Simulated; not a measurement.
# O on the F site in ScOF: how the atoms around it move

O on the F site in ScOF, a crystal with space group P2₁/c: charge state −1, in a supercell of 48 atoms. The atoms were relaxed with LDA.

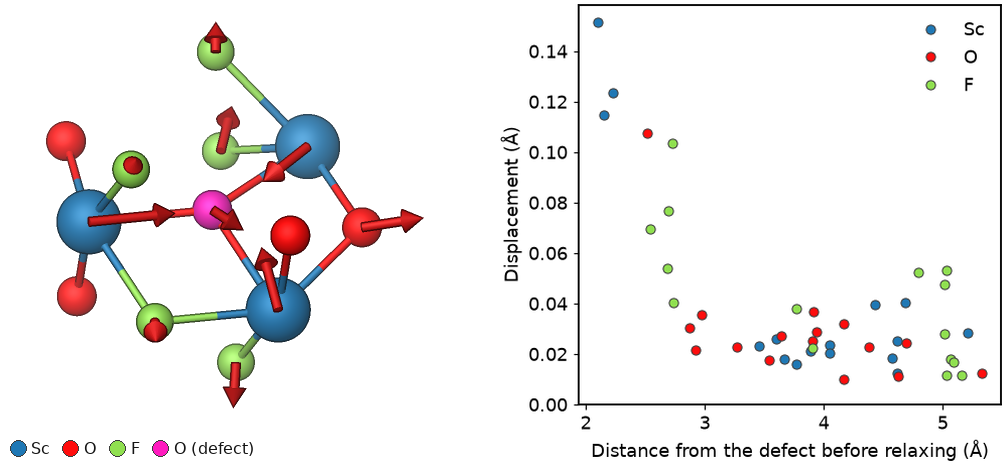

Left: the surroundings of the defect before relaxing, with arrows 10 times as long as the displacements. Right: how far each other atom moves.

The nearest neighbours of the O atom are three Sc. Their distance from it shrinks from 2.16 to 2.02 Å on average. The largest displacement of another atom is 0.15 Å; beyond 4.2 Å, half the shortest distance between a defect and its periodic image, no atom moves by more than 0.06 Å.

Cost of the run (relaxation of atoms, LDA, Sc16O17F15, 48 atoms, charge -1, k-mesh 1×1×1, cutoff 420 eV): 17 s of wall time on 2 threads of Arm Neoverse V2, shared host.
